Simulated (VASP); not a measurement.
# Electron bands of PbAu₂, by element

PbAu₂, cubic, space group Fd3̄m (No. 227), a = 8.003 Å. Calculated in VASP with the r²SCAN functional (5 × 5 × 5 k-points). The size of the dots shows how much of each state lies on each element, as shares of the weight projected on atoms.

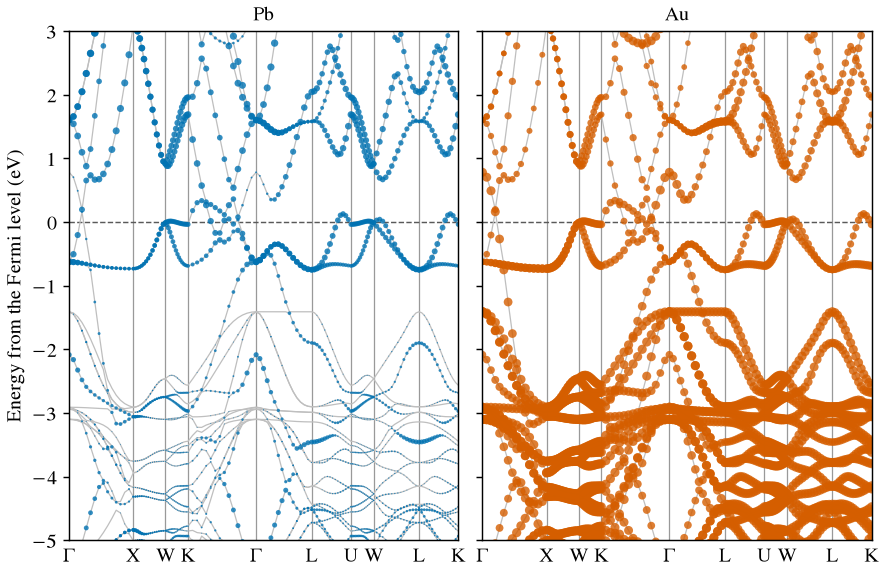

Within 0.3 eV of the Fermi level the states on these lines have 68 % of their weight on Au and 32 % on Pb. No spin–orbit coupling is included, which for Pb and Au changes the bands noticeably.

The run (VASP, SCF and bands, r2SCAN+rVV10, PbAu2, 6 atoms, k-mesh 5×5×5, cutoff 400 eV) took 5 min on 4 MPI ranks of Intel Xeon 6975P-C (Granite Rapids), shared host.
